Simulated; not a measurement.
# LiMgH (singlet): wB97M-V, B2PLYP over a scan of the distance Li1–Mg2, cc-pVTZ

How well do these functionals follow the top wave-function level for LiMgH (singlet) over a scan of the distance Li1–Mg2?

Method: cc-pVTZ, all electrons in the functionals, frozen cores in the correlation of double hybrids and RPA; program: unnamed code, Gaussian basis.

To be run: wB97M-V, B2PLYP, at 2.273 Å; 2.561 Å; 2.790 Å; 3.073 Å; 3.489 Å; 3.783 Å; 4.361 Å; 5.118 Å; 6.039 Å; 7.602 Å; 9.610 Å.

39 further runs of the same task are left out: 22 for a known fault of the program, 9 that didn't finish, 8 set aside as unsound or not needed. Runs told in other sessions of the task aren't counted.

## Step 1: What is computed

The geometry derives from a PBE0/def2-TZVP stationary point (not a proven minimum). One bond is set to the value named and the two fragments are kept rigid.

3 atoms, charge 0, spin multiplicity 1.

Atoms are counted from 1 here; the program's logs count them from 0.

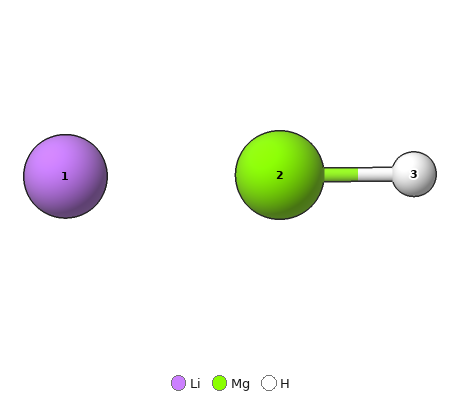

The structure; lithium purple, magnesium green, hydrogen white; atoms are numbered from 1 in the order of the file.

No dispersion term is added; wB97M-V holds VV10 nonlocal correlation.

The geometry shown and the zero of energy belong to the point 2.790 Å. The yardstick, FCI, and other wave-function levels (R restricted, U unrestricted, valence and pair active spaces) come from earlier runs.

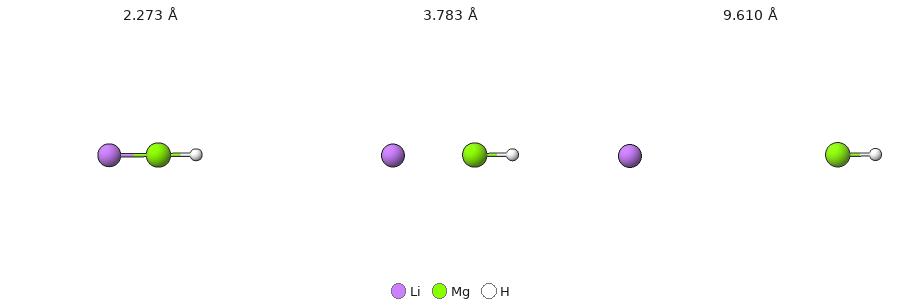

Three points of the scan; sticks are drawn by distance.

## Step 2: wB97M-V, 2.273 Å

The input, in.yaml:

```yaml
crystal:
  periodic: [false, false, false]
  atoms:
    - {symbol: Li, position_ang: [0.000000, 0.000000, 2.097433]}
    - {symbol: Mg, position_ang: [0.000000, 0.000000, -0.175567]}
    - {symbol: H, position_ang: [0.000000, 0.000000, -1.921867]}
basis:
  gaussian: {orbitals: cc-pVTZ}
magnetization: {spin_polarized: true, initial_magnetization: 0}
hamiltonian: {xc: {name: wB97M-V}}
output: {forces: true, orbitals: {seedname: orbitals}}
```

The run is started by

```sh
dft run in.yaml --threads 1 --pin off --events-out ev --progress --plain --max-ram 2393MiB
```

Standard output (excerpt; [...] marks lines left out):

```text
Functional definition: wB97M-V
  name "wB97M-V"
  cite "Mardirossian & Head-Gordon, J. Chem. Phys. 144, 214110 (2016) doi:10.1063/1.4952647"
  cite "Becke, J. Chem. Phys. 107, 8554 (1997) doi:10.1063/1.475007"
  cite "Vydrov & Van Voorhis, J. Chem. Phys. 133, 244103 (2010) doi:10.1063/1.3521275"
  # Of w^i u^j: cxij and so on, Table III.
[...]
  gx(w, u) = 1 - cx + cx01*u + cx10*w
  gss(w, u) = css00 + css04*u^4 + css10*w + css20*w^2 + css43*w^4*u^3
  gos(w, u) = cos00 + cos10*w + (cos20 + cos21*u)*w^2 + (cos60 + cos61*u)*w^6
[...]
      + integral(e_c_pw_mod_opposite_spin*gos(b97_w_opposite, b97_u_opposite)) + vv10(b, c)
462 factors; their error is unknown
187 factors; integrals over basis functions are off by at most 3.3e-5 eV
[...]
mean field -5663.27952483 eV, -208.1216838289 hartree, gradient 8.9e-5 eV, S^2 0.000000; 0 other end points of the search recorded, 0 dependent functions left out
[...]
reference -5663.27957816 eV, -208.1216857885 hartree; 8, 8 occupied and 70, 70 virtual orbitals, 462 factors
Total energy: -5663.27957816 eV, -208.1216857885 hartree
Atom 0 at     0.000000     0.000000     2.097433 Å, force    -0.000000     0.000000     1.953064 eV/Å
Atom 1 at     0.000000     0.000000    -0.175567 Å, force     0.000000    -0.000000    -1.930644 eV/Å
Atom 2 at     0.000000     0.000000    -1.921867 Å, force    -0.000000     0.000000    -0.022419 eV/Å
Dipole moment:    -0.000000    -0.000000     1.193675 e Å
```

Run time: 7.5 s. Hardware: 1 thread of Arm Neoverse V2, shared host.

From the report: ⟨S²⟩ of the determinant 0.000 (pure singlet: 0.00).

## Step 3: wB97M-V, 2.561 Å

The input, in.yaml:

```yaml
crystal:
  periodic: [false, false, false]
  atoms:
    - {symbol: Li, position_ang: [0.000000, 0.000000, -2.289433]}
    - {symbol: Mg, position_ang: [0.000000, 0.000000, 0.271567]}
    - {symbol: H, position_ang: [0.000000, 0.000000, 2.017867]}
basis:
  gaussian: {orbitals: cc-pVTZ}
magnetization: {spin_polarized: true, initial_magnetization: 0}
hamiltonian: {xc: {name: wB97M-V}}
output: {orbitals: {seedname: orbitals}}
```

Launched as before.

Standard output (excerpt; [...] marks lines left out):

```text
Functional definition: wB97M-V
  name "wB97M-V"
  cite "Mardirossian & Head-Gordon, J. Chem. Phys. 144, 214110 (2016) doi:10.1063/1.4952647"
  cite "Becke, J. Chem. Phys. 107, 8554 (1997) doi:10.1063/1.475007"
  cite "Vydrov & Van Voorhis, J. Chem. Phys. 133, 244103 (2010) doi:10.1063/1.3521275"
  # Of w^i u^j: cxij and so on, Table III.
[...]
  gx(w, u) = 1 - cx + cx01*u + cx10*w
  gss(w, u) = css00 + css04*u^4 + css10*w + css20*w^2 + css43*w^4*u^3
  gos(w, u) = cos00 + cos10*w + (cos20 + cos21*u)*w^2 + (cos60 + cos61*u)*w^6
[...]
      + integral(e_c_pw_mod_opposite_spin*gos(b97_w_opposite, b97_u_opposite)) + vv10(b, c)
462 factors; their error is unknown
187 factors; integrals over basis functions are off by at most 3.7e-5 eV
[...]
mean field -5663.60870712 eV, -208.1337810548 hartree, gradient 5.3e-5 eV, S^2 0.000000; 0 other end points of the search recorded, 0 dependent functions left out
reference -5663.60876086 eV, -208.1337830297 hartree; 8, 8 occupied and 70, 70 virtual orbitals, 462 factors
Total energy: -5663.60876086 eV, -208.1337830297 hartree
```

Wall time 7 s (1 thread of Arm Neoverse V2, shared host).

From the report: ⟨S²⟩ of the determinant 0.000 (pure singlet: 0.00).

## Step 4: wB97M-V, 2.790 Å

The input, in.yaml:

```yaml
crystal:
  periodic: [false, false, false]
  atoms:
    - {symbol: Li, position_ang: [0.000000, 0.000000, 2.442033]}
    - {symbol: Mg, position_ang: [0.000000, 0.000000, -0.347867]}
    - {symbol: H, position_ang: [0.000000, 0.000000, -2.094167]}
basis:
  gaussian: {orbitals: cc-pVTZ}
magnetization: {spin_polarized: true, initial_magnetization: 0}
hamiltonian: {xc: {name: wB97M-V}}
output: {forces: true, orbitals: {seedname: orbitals}}
```

Same command.

Standard output (excerpt; [...] marks lines left out):

```text
Functional definition: wB97M-V
  name "wB97M-V"
  cite "Mardirossian & Head-Gordon, J. Chem. Phys. 144, 214110 (2016) doi:10.1063/1.4952647"
  cite "Becke, J. Chem. Phys. 107, 8554 (1997) doi:10.1063/1.475007"
  cite "Vydrov & Van Voorhis, J. Chem. Phys. 133, 244103 (2010) doi:10.1063/1.3521275"
  # Of w^i u^j: cxij and so on, Table III.
[...]
  gx(w, u) = 1 - cx + cx01*u + cx10*w
  gss(w, u) = css00 + css04*u^4 + css10*w + css20*w^2 + css43*w^4*u^3
  gos(w, u) = cos00 + cos10*w + (cos20 + cos21*u)*w^2 + (cos60 + cos61*u)*w^6
[...]
      + integral(e_c_pw_mod_opposite_spin*gos(b97_w_opposite, b97_u_opposite)) + vv10(b, c)
462 factors; their error is unknown
187 factors; integrals over basis functions are off by at most 4.0e-5 eV
[...]
mean field -5663.63745906 eV, -208.1348376692 hartree, gradient 8.1e-5 eV, S^2 0.000000; 0 other end points of the search recorded, 0 dependent functions left out
[...]
reference -5663.63751283 eV, -208.1348396452 hartree; 8, 8 occupied and 70, 70 virtual orbitals, 462 factors
Total energy: -5663.63751283 eV, -208.1348396452 hartree
Atom 0 at     0.000000     0.000000     2.442033 Å, force     0.000000    -0.000000    -0.173423 eV/Å
Atom 1 at     0.000000     0.000000    -0.347867 Å, force    -0.000000    -0.000000     0.121439 eV/Å
Atom 2 at     0.000000     0.000000    -2.094167 Å, force     0.000000    -0.000000     0.051983 eV/Å
Dipole moment:    -0.000000     0.000000     1.247830 e Å
```

Run time: 8 s. Hardware: 1 thread of Arm Neoverse V2, shared host.

From the report: ⟨S²⟩ of the determinant 0.000 (pure singlet: 0.00).

## Step 5: wB97M-V, 3.073 Å

The input, in.yaml:

```yaml
crystal:
  periodic: [false, false, false]
  atoms:
    - {symbol: Li, position_ang: [0.000000, 0.000000, 2.630767]}
    - {symbol: Mg, position_ang: [0.000000, 0.000000, -0.442233]}
    - {symbol: H, position_ang: [0.000000, 0.000000, -2.188533]}
basis:
  gaussian: {orbitals: cc-pVTZ}
hamiltonian: {xc: {name: wB97M-V}}
output: {forces: true, orbitals: {seedname: orbitals}}
```

Same command.

Standard output (excerpt; [...] marks lines left out):

```text
Functional definition: wB97M-V
  name "wB97M-V"
  cite "Mardirossian & Head-Gordon, J. Chem. Phys. 144, 214110 (2016) doi:10.1063/1.4952647"
  cite "Becke, J. Chem. Phys. 107, 8554 (1997) doi:10.1063/1.475007"
  cite "Vydrov & Van Voorhis, J. Chem. Phys. 133, 244103 (2010) doi:10.1063/1.3521275"
  # Of w^i u^j: cxij and so on, Table III.
[...]
  gx(w, u) = 1 - cx + cx01*u + cx10*w
  gss(w, u) = css00 + css04*u^4 + css10*w + css20*w^2 + css43*w^4*u^3
  gos(w, u) = cos00 + cos10*w + (cos20 + cos21*u)*w^2 + (cos60 + cos61*u)*w^6
[...]
      + integral(e_c_pw_mod_opposite_spin*gos(b97_w_opposite, b97_u_opposite)) + vv10(b, c)
462 factors; their error is unknown
187 factors; integrals over basis functions are off by at most 4.1e-5 eV
[...]
mean field -5663.51847962 eV, -208.1304652552 hartree, gradient 2.9e-5 eV, S^2 0.000000; 0 other end points of the search recorded, 0 dependent functions left out
[...]
reference -5663.51853662 eV, -208.1304673500 hartree; 8, 8 occupied and 70, 70 virtual orbitals, 462 factors
Total energy: -5663.51853662 eV, -208.1304673500 hartree
Atom 0 at     0.000000     0.000000     2.630767 Å, force     0.000000    -0.000000    -0.615038 eV/Å
Atom 1 at     0.000000     0.000000    -0.442233 Å, force     0.000000     0.000000     0.539591 eV/Å
Atom 2 at     0.000000     0.000000    -2.188533 Å, force     0.000000    -0.000000     0.075447 eV/Å
Dipole moment:     0.000000    -0.000000     1.279162 e Å
```

Wall time 5.5 s (1 thread of Arm Neoverse V2, shared host).

From 2.790 Å: +2.7 kcal/mol.

## Step 6: wB97M-V, 3.489 Å

The input, in.yaml:

```yaml
crystal:
  periodic: [false, false, false]
  atoms:
    - {symbol: Li, position_ang: [0.000000, 0.000000, 2.908100]}
    - {symbol: Mg, position_ang: [0.000000, 0.000000, -0.580900]}
    - {symbol: H, position_ang: [0.000000, 0.000000, -2.327200]}
basis:
  gaussian: {orbitals: cc-pVTZ}
magnetization: {spin_polarized: true, initial_magnetization: 0}
hamiltonian: {xc: {name: wB97M-V}}
output: {orbitals: {seedname: orbitals}}
```

Same command.

Standard output (excerpt; [...] marks lines left out):

```text
Functional definition: wB97M-V
  name "wB97M-V"
  cite "Mardirossian & Head-Gordon, J. Chem. Phys. 144, 214110 (2016) doi:10.1063/1.4952647"
  cite "Becke, J. Chem. Phys. 107, 8554 (1997) doi:10.1063/1.475007"
  cite "Vydrov & Van Voorhis, J. Chem. Phys. 133, 244103 (2010) doi:10.1063/1.3521275"
  # Of w^i u^j: cxij and so on, Table III.
[...]
  gx(w, u) = 1 - cx + cx01*u + cx10*w
  gss(w, u) = css00 + css04*u^4 + css10*w + css20*w^2 + css43*w^4*u^3
  gos(w, u) = cos00 + cos10*w + (cos20 + cos21*u)*w^2 + (cos60 + cos61*u)*w^6
[...]
      + integral(e_c_pw_mod_opposite_spin*gos(b97_w_opposite, b97_u_opposite)) + vv10(b, c)
462 factors; their error is unknown
187 factors; integrals over basis functions are off by at most 5.6e-5 eV
[...]
mean field -5663.19937699 eV, -208.1187384498 hartree, gradient 2.8e-5 eV, S^2 0.000000; 1 other end points of the search recorded, 0 dependent functions left out
reference -5663.19943091 eV, -208.1187404314 hartree; 8, 8 occupied and 70, 70 virtual orbitals, 462 factors
Total energy: -5663.19943091 eV, -208.1187404314 hartree
```

Run time: 6.5 s. Hardware: 1 thread of Arm Neoverse V2, shared host.

From the report: ⟨S²⟩ of the determinant 0.000 (pure singlet: 0.00).

From 2.790 Å: +10.1 kcal/mol.

## Step 7: wB97M-V, 3.783 Å

The input, in.yaml:

```yaml
crystal:
  periodic: [false, false, false]
  atoms:
    - {symbol: Li, position_ang: [0.000000, 0.000000, 3.104100]}
    - {symbol: Mg, position_ang: [0.000000, 0.000000, -0.678900]}
    - {symbol: H, position_ang: [0.000000, 0.000000, -2.425200]}
basis:
  gaussian: {orbitals: cc-pVTZ}
magnetization: {spin_polarized: true, initial_magnetization: 0}
hamiltonian: {xc: {name: wB97M-V}}
output: {orbitals: {seedname: orbitals}}
```

Launched as before.

Standard output (excerpt; [...] marks lines left out):

```text
Functional definition: wB97M-V
  name "wB97M-V"
  cite "Mardirossian & Head-Gordon, J. Chem. Phys. 144, 214110 (2016) doi:10.1063/1.4952647"
  cite "Becke, J. Chem. Phys. 107, 8554 (1997) doi:10.1063/1.475007"
  cite "Vydrov & Van Voorhis, J. Chem. Phys. 133, 244103 (2010) doi:10.1063/1.3521275"
  # Of w^i u^j: cxij and so on, Table III.
[...]
  gx(w, u) = 1 - cx + cx01*u + cx10*w
  gss(w, u) = css00 + css04*u^4 + css10*w + css20*w^2 + css43*w^4*u^3
  gos(w, u) = cos00 + cos10*w + (cos20 + cos21*u)*w^2 + (cos60 + cos61*u)*w^6
[...]
      + integral(e_c_pw_mod_opposite_spin*gos(b97_w_opposite, b97_u_opposite)) + vv10(b, c)
462 factors; their error is unknown
187 factors; integrals over basis functions are off by at most 6.7e-5 eV
[...]
mean field -5662.93933096 eV, -208.1091819347 hartree, gradient 9.1e-6 eV, S^2 0.000000; 1 other end points of the search recorded, 0 dependent functions left out
reference -5662.93938489 eV, -208.1091839164 hartree; 8, 8 occupied and 70, 70 virtual orbitals, 462 factors
Total energy: -5662.93938489 eV, -208.1091839164 hartree
```

Run time: 16 s. Hardware: 1 thread of Arm Neoverse V2, shared host.

From the report: ⟨S²⟩ of the determinant 0.000 (pure singlet: 0.00).

From 2.790 Å: +16.1 kcal/mol.

## Step 8: wB97M-V, 4.361 Å

The input, in.yaml:

```yaml
crystal:
  periodic: [false, false, false]
  atoms:
    - {symbol: Li, position_ang: [0.000000, 0.000000, 3.489433]}
    - {symbol: Mg, position_ang: [0.000000, 0.000000, -0.871567]}
    - {symbol: H, position_ang: [0.000000, 0.000000, -2.617867]}
basis:
  gaussian: {orbitals: cc-pVTZ}
magnetization: {spin_polarized: true, initial_magnetization: 0}
hamiltonian: {xc: {name: wB97M-V}}
output: {orbitals: {seedname: orbitals}}
```

Launched as before.

Standard output (excerpt; [...] marks lines left out):

```text
Functional definition: wB97M-V
  name "wB97M-V"
  cite "Mardirossian & Head-Gordon, J. Chem. Phys. 144, 214110 (2016) doi:10.1063/1.4952647"
  cite "Becke, J. Chem. Phys. 107, 8554 (1997) doi:10.1063/1.475007"
  cite "Vydrov & Van Voorhis, J. Chem. Phys. 133, 244103 (2010) doi:10.1063/1.3521275"
  # Of w^i u^j: cxij and so on, Table III.
[...]
  gx(w, u) = 1 - cx + cx01*u + cx10*w
  gss(w, u) = css00 + css04*u^4 + css10*w + css20*w^2 + css43*w^4*u^3
  gos(w, u) = cos00 + cos10*w + (cos20 + cos21*u)*w^2 + (cos60 + cos61*u)*w^6
[...]
      + integral(e_c_pw_mod_opposite_spin*gos(b97_w_opposite, b97_u_opposite)) + vv10(b, c)
462 factors; their error is unknown
187 factors; integrals over basis functions are off by at most 8.9e-5 eV
[...]
mean field -5662.46327803 eV, -208.0916873121 hartree, gradient 7.9e-6 eV, S^2 0.334194; 4 other end points of the search recorded, 0 dependent functions left out
reference -5662.46333223 eV, -208.0916893040 hartree; 8, 8 occupied and 70, 70 virtual orbitals, 462 factors
Total energy: -5662.46333223 eV, -208.0916893040 hartree
```

Wall time 23 s (1 thread of Arm Neoverse V2, shared host).

From the report: ⟨S²⟩ of the determinant 0.334 (pure singlet: 0.00).

From 2.790 Å: +27.1 kcal/mol.

## Step 9: wB97M-V, 5.118 Å

The input, in.yaml:

```yaml
crystal:
  periodic: [false, false, false]
  atoms:
    - {symbol: Li, position_ang: [0.000000, 0.000000, 3.994100]}
    - {symbol: Mg, position_ang: [0.000000, 0.000000, -1.123900]}
    - {symbol: H, position_ang: [0.000000, 0.000000, -2.870200]}
basis:
  gaussian: {orbitals: cc-pVTZ}
magnetization: {spin_polarized: true, initial_magnetization: 0}
hamiltonian: {xc: {name: wB97M-V}}
output: {orbitals: {seedname: orbitals}}
```

Same command.

Standard output (excerpt; [...] marks lines left out):

```text
Functional definition: wB97M-V
  name "wB97M-V"
  cite "Mardirossian & Head-Gordon, J. Chem. Phys. 144, 214110 (2016) doi:10.1063/1.4952647"
  cite "Becke, J. Chem. Phys. 107, 8554 (1997) doi:10.1063/1.475007"
  cite "Vydrov & Van Voorhis, J. Chem. Phys. 133, 244103 (2010) doi:10.1063/1.3521275"
  # Of w^i u^j: cxij and so on, Table III.
[...]
  gx(w, u) = 1 - cx + cx01*u + cx10*w
  gss(w, u) = css00 + css04*u^4 + css10*w + css20*w^2 + css43*w^4*u^3
  gos(w, u) = cos00 + cos10*w + (cos20 + cos21*u)*w^2 + (cos60 + cos61*u)*w^6
[...]
      + integral(e_c_pw_mod_opposite_spin*gos(b97_w_opposite, b97_u_opposite)) + vv10(b, c)
462 factors; their error is unknown
187 factors; integrals over basis functions are off by at most 1.0e-4 eV
[...]
mean field -5662.19467310 eV, -208.0818162630 hartree, gradient 1.1e-5 eV, S^2 0.816230; 4 other end points of the search recorded, 0 dependent functions left out
reference -5662.19472930 eV, -208.0818183283 hartree; 8, 8 occupied and 70, 70 virtual orbitals, 462 factors
Total energy: -5662.19472930 eV, -208.0818183283 hartree
```

Run time: 17 s. Hardware: 1 thread of Arm Neoverse V2, shared host.

From the report: ⟨S²⟩ of the determinant 0.816 (pure singlet: 0.00). The determinant of wB97M-V (⟨S²⟩ 0.82) is far from a pure spin state, so its energy mixes those of several spin states; that is harmless only where they are near-degenerate.

From 2.790 Å: +33.3 kcal/mol.

## Step 10: wB97M-V, 6.039 Å

The input, in.yaml:

```yaml
crystal:
  periodic: [false, false, false]
  atoms:
    - {symbol: Li, position_ang: [0.000000, 0.000000, 4.608100]}
    - {symbol: Mg, position_ang: [0.000000, 0.000000, -1.430900]}
    - {symbol: H, position_ang: [0.000000, 0.000000, -3.177200]}
basis:
  gaussian: {orbitals: cc-pVTZ}
magnetization: {spin_polarized: true, initial_magnetization: 0}
hamiltonian: {xc: {name: wB97M-V}}
output: {orbitals: {seedname: orbitals}}
```

Same command.

Standard output (excerpt; [...] marks lines left out):

```text
Functional definition: wB97M-V
  name "wB97M-V"
  cite "Mardirossian & Head-Gordon, J. Chem. Phys. 144, 214110 (2016) doi:10.1063/1.4952647"
  cite "Becke, J. Chem. Phys. 107, 8554 (1997) doi:10.1063/1.475007"
  cite "Vydrov & Van Voorhis, J. Chem. Phys. 133, 244103 (2010) doi:10.1063/1.3521275"
  # Of w^i u^j: cxij and so on, Table III.
[...]
  gx(w, u) = 1 - cx + cx01*u + cx10*w
  gss(w, u) = css00 + css04*u^4 + css10*w + css20*w^2 + css43*w^4*u^3
  gos(w, u) = cos00 + cos10*w + (cos20 + cos21*u)*w^2 + (cos60 + cos61*u)*w^6
[...]
      + integral(e_c_pw_mod_opposite_spin*gos(b97_w_opposite, b97_u_opposite)) + vv10(b, c)
462 factors; their error is unknown
187 factors; integrals over basis functions are off by at most 9.2e-5 eV
[...]
mean field -5662.10099558 eV, -208.0783736776 hartree, gradient 5.2e-5 eV, S^2 0.964792; 4 other end points of the search recorded, 0 dependent functions left out
reference -5662.10105378 eV, -208.0783758164 hartree; 8, 8 occupied and 70, 70 virtual orbitals, 462 factors
Total energy: -5662.10105378 eV, -208.0783758164 hartree
```

It took 16 s on 1 thread of Arm Neoverse V2, shared host.

From the report: ⟨S²⟩ of the determinant 0.965 (pure singlet: 0.00). The determinant of wB97M-V (⟨S²⟩ 0.96) is far from a pure spin state, so its energy mixes those of several spin states; that is harmless only where they are near-degenerate.

From 2.790 Å: +35.4 kcal/mol.

## Step 11: wB97M-V, 7.602 Å

The input, in.yaml:

```yaml
crystal:
  periodic: [false, false, false]
  atoms:
    - {symbol: Li, position_ang: [0.000000, 0.000000, 5.650100]}
    - {symbol: Mg, position_ang: [0.000000, 0.000000, -1.951900]}
    - {symbol: H, position_ang: [0.000000, 0.000000, -3.698200]}
basis:
  gaussian: {orbitals: cc-pVTZ}
magnetization: {spin_polarized: true, initial_magnetization: 0}
hamiltonian: {xc: {name: wB97M-V}}
output: {orbitals: {seedname: orbitals}}
```

Same command.

Standard output (excerpt; [...] marks lines left out):

```text
Functional definition: wB97M-V
  name "wB97M-V"
  cite "Mardirossian & Head-Gordon, J. Chem. Phys. 144, 214110 (2016) doi:10.1063/1.4952647"
  cite "Becke, J. Chem. Phys. 107, 8554 (1997) doi:10.1063/1.475007"
  cite "Vydrov & Van Voorhis, J. Chem. Phys. 133, 244103 (2010) doi:10.1063/1.3521275"
  # Of w^i u^j: cxij and so on, Table III.
[...]
  gx(w, u) = 1 - cx + cx01*u + cx10*w
  gss(w, u) = css00 + css04*u^4 + css10*w + css20*w^2 + css43*w^4*u^3
  gos(w, u) = cos00 + cos10*w + (cos20 + cos21*u)*w^2 + (cos60 + cos61*u)*w^6
[...]
      + integral(e_c_pw_mod_opposite_spin*gos(b97_w_opposite, b97_u_opposite)) + vv10(b, c)
462 factors; their error is unknown
187 factors; integrals over basis functions are off by at most 7.1e-5 eV
[...]
mean field -5662.08339488 eV, -208.0777268638 hartree, gradient 2.0e-5 eV, S^2 1.002305; 2 other end points of the search recorded, 0 dependent functions left out
reference -5662.08345682 eV, -208.0777291400 hartree; 8, 8 occupied and 70, 70 virtual orbitals, 462 factors
Total energy: -5662.08345682 eV, -208.0777291400 hartree
```

It took 15 s on 1 thread of Arm Neoverse V2, shared host.

From the report: ⟨S²⟩ of the determinant 1.002 (pure singlet: 0.00). The determinant of wB97M-V (⟨S²⟩ 1.00) is far from a pure spin state, so its energy mixes those of several spin states; that is harmless only where they are near-degenerate.

From 2.790 Å: +35.8 kcal/mol.

## Step 12: wB97M-V, 9.610 Å

The input, in.yaml:

```yaml
crystal:
  periodic: [false, false, false]
  atoms:
    - {symbol: Li, position_ang: [0.000000, 0.000000, 6.988767]}
    - {symbol: Mg, position_ang: [0.000000, 0.000000, -2.621233]}
    - {symbol: H, position_ang: [0.000000, 0.000000, -4.367533]}
basis:
  gaussian: {orbitals: cc-pVTZ}
magnetization: {spin_polarized: true, initial_magnetization: 0}
hamiltonian: {xc: {name: wB97M-V}}
output: {orbitals: {seedname: orbitals}}
```

The command is unchanged.

Standard output (excerpt; [...] marks lines left out):

```text
Functional definition: wB97M-V
  name "wB97M-V"
  cite "Mardirossian & Head-Gordon, J. Chem. Phys. 144, 214110 (2016) doi:10.1063/1.4952647"
  cite "Becke, J. Chem. Phys. 107, 8554 (1997) doi:10.1063/1.475007"
  cite "Vydrov & Van Voorhis, J. Chem. Phys. 133, 244103 (2010) doi:10.1063/1.3521275"
  # Of w^i u^j: cxij and so on, Table III.
[...]
  gx(w, u) = 1 - cx + cx01*u + cx10*w
  gss(w, u) = css00 + css04*u^4 + css10*w + css20*w^2 + css43*w^4*u^3
  gos(w, u) = cos00 + cos10*w + (cos20 + cos21*u)*w^2 + (cos60 + cos61*u)*w^6
[...]
      + integral(e_c_pw_mod_opposite_spin*gos(b97_w_opposite, b97_u_opposite)) + vv10(b, c)
462 factors; their error is unknown
187 factors; integrals over basis functions are off by at most 7.3e-5 eV
[...]
mean field -5662.08086831 eV, -208.0776340140 hartree, gradient 1.2e-5 eV, S^2 1.003994; 2 other end points of the search recorded, 0 dependent functions left out
reference -5662.08093325 eV, -208.0776364006 hartree; 8, 8 occupied and 70, 70 virtual orbitals, 462 factors
Total energy: -5662.08093325 eV, -208.0776364006 hartree
```

Run time: 15 s. Hardware: 1 thread of Arm Neoverse V2, shared host.

From the report: ⟨S²⟩ of the determinant 1.004 (pure singlet: 0.00). The determinant of wB97M-V (⟨S²⟩ 1.00) is far from a pure spin state, so its energy mixes those of several spin states; that is harmless only where they are near-degenerate.

From 2.790 Å: +35.9 kcal/mol.

[end of part 1 of 2]
